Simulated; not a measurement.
# Run report: C, single-point calculation

System: C (P6₃/mmc, 4 atoms in the cell).
Method: DFT, r2SCAN, plane waves, PAW, no spin polarisation.

The structure derives from an entry of the Crystallography Open Database. Figures and captions count atoms from 1; the log counts them from 0 in places.

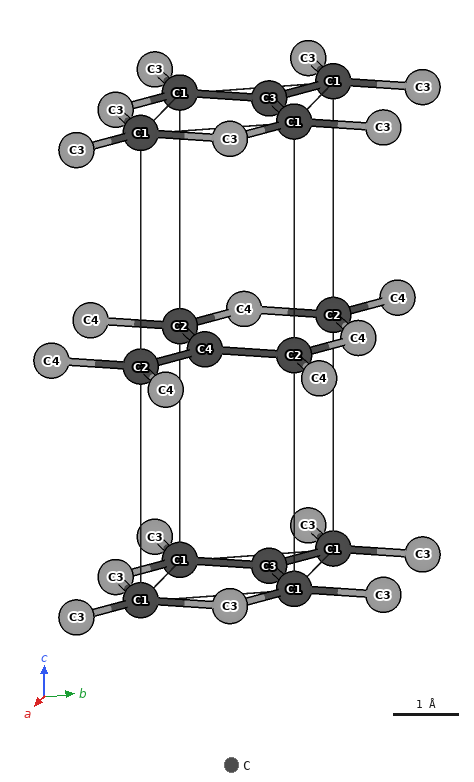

**Figure 1.** The structure (ball-and-stick view of the cell of the calculation, seen slightly off an axis; neighbours outside the cell are drawn fainter; atoms are numbered from 1 in the order of the input). Near neighbours in the crystal (not all of them lie inside the picture): C has 3 C at 1.42 Å.

**Input**
```yaml
crystal:
  lattice:
    - [2.4577497235, 0.0, 0.0]
    - [-1.2288748617, 2.1284736967, 0.0]
    - [0.0, 0.0, 7.4614724487]
  atoms:
    - { symbol: C, position: [0.0, 0.0, 0.0025] }
    - { symbol: C, position: [0.0, 0.0, 0.5025] }
    - { symbol: C, position: [0.3333333333, 0.6666666667, 0.0025] }
    - { symbol: C, position: [0.6666666667, 0.3333333333, 0.5025] }
  symmetry: { detect: false }
basis:
  ecutwfc: 500
kpoints:
  mp_grid: { grid: [18, 18, 6] }
hamiltonian:
  xc: r2scan
scf:
  occupations: { method: gaussian, width: 0.1 }
output:
  forces: true
  eigenvalues: true
  stress: true
```

Run on 1 thread of Intel Xeon (Granite Rapids), 32 GiB of memory available, shared host.

Command:
```bash
dft run input.yaml --threads 1 --pin off --max-ram 2560MiB --backend cpu --events-out ev --progress --plain --runs-dir out
```

**Output**
```
Engine: dft, x86_64-unknown-linux-gnu
Pseudopotentials: kind: paw
Pseudopotential: C, paw, valence charge 4, recommended cutoff 500 eV (meta_gga), C.paw
Functional definition: r2SCAN
  parameter k0 = 0.174
  parameter k1 = 0.065
  parameter a1 = 4.9479
  exchange = r2scan_x(k0 = k0, k1 = k1, a1 = a1)
  correlation = r2scan_c
Crystal: 4 atoms, lattice volume = 39.033 Å³
Basis set: ecut = 500 eV, 1017 PW (Γ), exchange–correlation on 72×72×240 points (64 copies of the dense FFT grid, shifted against one another)
Bands: 12, of which v1, the nominal top of the filled ones, is band 8 counted from 1 (7 counted from 0)
Symmetry: 1 space group operations
k-points: 976 of 1944 (time reversal used)
Non-local potential: C, projectors of the file, l = 0: 2, l = 1: 2, l = 2: 1
PAW form: soft (Blöchl's): semilocal exchange-correlation on the pseudo side does not see the compensation charge
PAW frozen core: C, regenerated for the run's functional (the file was generated under x = pbe(κ = 0.804, μ = 0.2195149727645171), c = pbe(β = 0.06672455060314922))
PAW one-centre angular grid: C, 302 points (default); XC on 239 of its mesh's 2573 points in the sphere
Initial density: superposition of atomic densities (neutral atoms: chi_scale 0, normalization atom), corrected by the library's trained network
Initial wavefunctions: pseudopotential atomic-orbital guess
Functional: x = r2scan, c = r2scan; τ floored in thin density (d = 2e-4 eV/Å³)
SCF iter   1: F=—  HF=-1006.589771 eV  |F-HF|=—  |Δ(HF+E_count)|=         —  Δρ=7.60e-3  dr2=6.33e-3  dr2_τ=8.22e-1  ethr=1.77e-3  ⟨swp⟩=5.7  Hψ=66305  notcnv=0
preconditioner: auto → LDOS  [metal: Δε(μ)=0.005 eV  Ē_g=16.474 eV  σ=0.100 eV  W_gap=0.03  n_scr=4 (ndim 8)  ℏωp=23.8 eV  f_vac=0.114  D(μ)=0.16/eV (n_scr^D=2)  β→1.0]
SCF iter   2: F=—  HF=-1006.666073 eV  |F-HF|=—  |Δ(HF+E_count)|=   7.63e-2  Δρ=1.27e-3  dr2=3.03e-4  dr2_τ=2.47e-5  ethr=3.96e-5  ⟨swp⟩=2.0  Hψ=31232  notcnv=0
SCF iter   3: F=—  HF=-1006.666131 eV  |F-HF|=—  |Δ(HF+E_count)|=   5.83e-5  Δρ=6.65e-4  dr2=1.48e-4  dr2_τ=2.13e-5  ethr=1.89e-6  ⟨swp⟩=2.0  Hψ=19525  notcnv=0
SCF iter   4: F=—  HF=-1006.666090 eV  |F-HF|=—  |Δ(HF+E_count)|=   4.06e-5  Δρ=1.56e-4  dr2=7.20e-6  dr2_τ=1.23e-6  ethr=9.25e-7  ⟨swp⟩=2.0  Hψ=18855  notcnv=0
SCF iter   5: F=—  HF=-1006.666089 eV  |F-HF|=—  |Δ(HF+E_count)|=   1.32e-6  Δρ=2.32e-5  dr2=7.65e-8  dr2_τ=1.81e-8  ethr=4.50e-8  ⟨swp⟩=2.3  Hψ=20248  notcnv=0
SCF iter   6: F=-1006.666089 eV  HF=-1006.666089 eV  |F-HF|=1.23e-9  |Δ(HF+E_count)|=   1.76e-7  Δρ=5.66e-6  dr2=6.63e-9  dr2_τ=1.11e-9  ethr=4.78e-10  ⟨swp⟩=3.3  Hψ=51514  notcnv=0
SCF 1 converged in 6 iterations: F = -1006.666089 eV  dr2 = 6.63e-9
  greatest PAW one-centre occupation: 0.686 electrons in one spin orbital (limit 2), on the C atom at site 1 (counted from 0), in its partial waves of l = 0
```

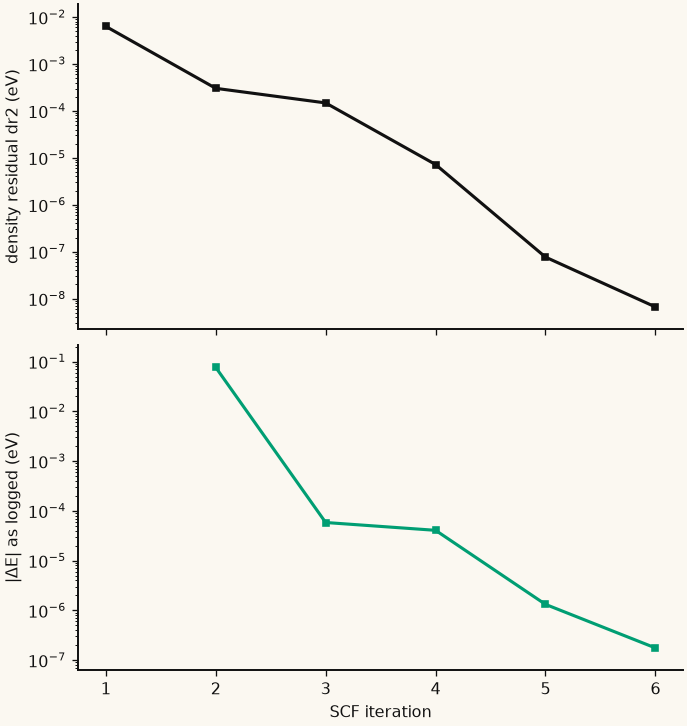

**Figure 2.** Convergence of the self-consistent field: density residual dr2 and size of the energy change against the SCF iteration. The residual falls at every step.

```
SCF converged after 6 iterations
Free energy (F): -1006.666089 eV
Harris-Foulkes:  -1006.666089 eV  (|F-HF|=1.23e-9)
Internal energy: -1006.665269 eV  (E = F + TS)
E sigma→0 (E₀):  -1006.665679 eV
Entropy (-TS):   -0.000820 eV (-0.205 meV/atom)
Fermi energy:    5.883464 eV
--- Per-component energies (eV) ---
  E_band       = -62.157736
  E_kinetic    = 363.079911
  E_local      = -729.443556  (includes V_loc(G=0)·N_el)
  E_nonlocal   = 107.723348
  E_hartree    = 235.111249
  E_xc         = -188.704953
  E_vxc        = -261.466144  (∫ρ·V_xc dr)
  E_paw        = -403.486697  (= ΣΔE_a)
  E_vpaw       = -26.979596  (= ΣTr[D̂ρ^β])
  E_aug_tail   = 0.000021  (compensation charges beyond the density's cutoff)
  E_vtau       = 14.704274  (kinetic-family band-sum trace: ∫τ·v_τ [+ j·A + Jᵃ·Aᵃ] dr)
  E_ewald      = -390.845497
  E_core_change = -0.099095  (= ΣΔE_core)
  E_smearing   = -0.000820  (= −TS)
  E_closure    = -0.000000  (closes the sum)
  Σ components = -1006.666089   (vs F -1006.666089, Δ=0.00e0)
--- Forces (eV/Å), atoms counted from 1 ---
  atom   1  C      0.00000003     0.00000014    -0.00001225
  atom   2  C      0.00000006    -0.00000013    -0.00001193
  atom   3  C     -0.00000003    -0.00000014    -0.00000394
  atom   4  C     -0.00000003     0.00000013    -0.00000358
  max |Σ_I F_I| component: 3.17e-5 eV/Å
--- Stress (GPa, compression-positive) ---
       -0.771295       0.000000      -0.000000
        0.000000      -0.771297       0.000000
       -0.000000       0.000000      -0.788921
  P = ⅓ Tr σ = -0.7772 GPa (-7.772 kbar)
--- Band table (eV; the first three rows and the last of 976) ---
  k-point 0: bands = ["-15.0158", "-14.8926", "-2.7801", "-1.6416", "2.6334", "2.6334", "2.6393", "2.6393", "9.5070", "14.5357", "14.6169", "14.6169"]
  k-point 1: bands = ["-15.0077", "-14.9011", "-2.7131", "-1.7297", "2.6338", "2.6338", "2.6389", "2.6389", "9.7544", "13.9664", "14.6182", "14.6182"]
  k-point 2: bands = ["-14.9856", "-14.9240", "-2.5245", "-1.9596", "2.6349", "2.6349", "2.6378", "2.6378", "10.4564", "12.7674", "14.6219", "14.6219"]
  k-point 975: bands = ["-9.4424", "-9.4424", "-8.2035", "-8.2035", "-0.9627", "-0.9627", "3.3537", "3.3537", "7.6618", "7.6618", "13.6262", "13.6262"]
```

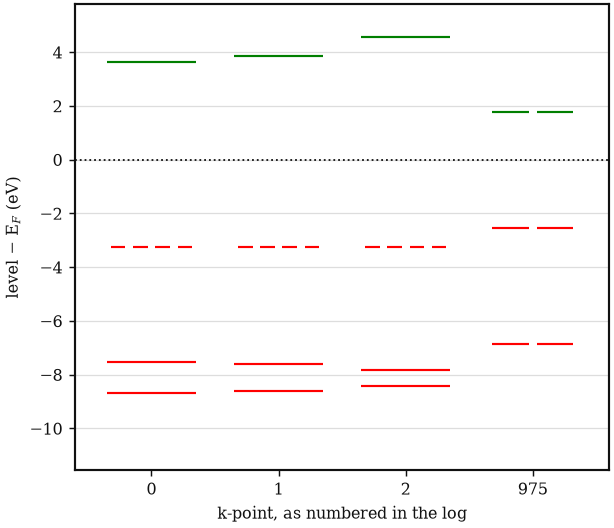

**Figure 3.** Kohn–Sham levels near the Fermi level (dotted) at the few k-points that the log prints; levels within 0.02 eV of each other stand side by side. The system is metallic on the full mesh.

**Summary**

| quantity | value |
| --- | --- |
| outcome | converged |
| space group (tolerance 0.01 Å) | P6₃/mmc (194) |
| electrons treated | 16 |
| free energy | −1006.6661 eV |
| Fermi energy | 5.883 eV |
| gap on the k-point mesh | none (metallic) |
| pressure | −0.78 GPa |
| largest force (length of the vector) | under 0.001 eV/Å |
| wall time | 37 s |
| peak memory | 1 GiB |

**Notes**

Settings chosen away from the usual ones: crystal.symmetry set to {"detect": false}.
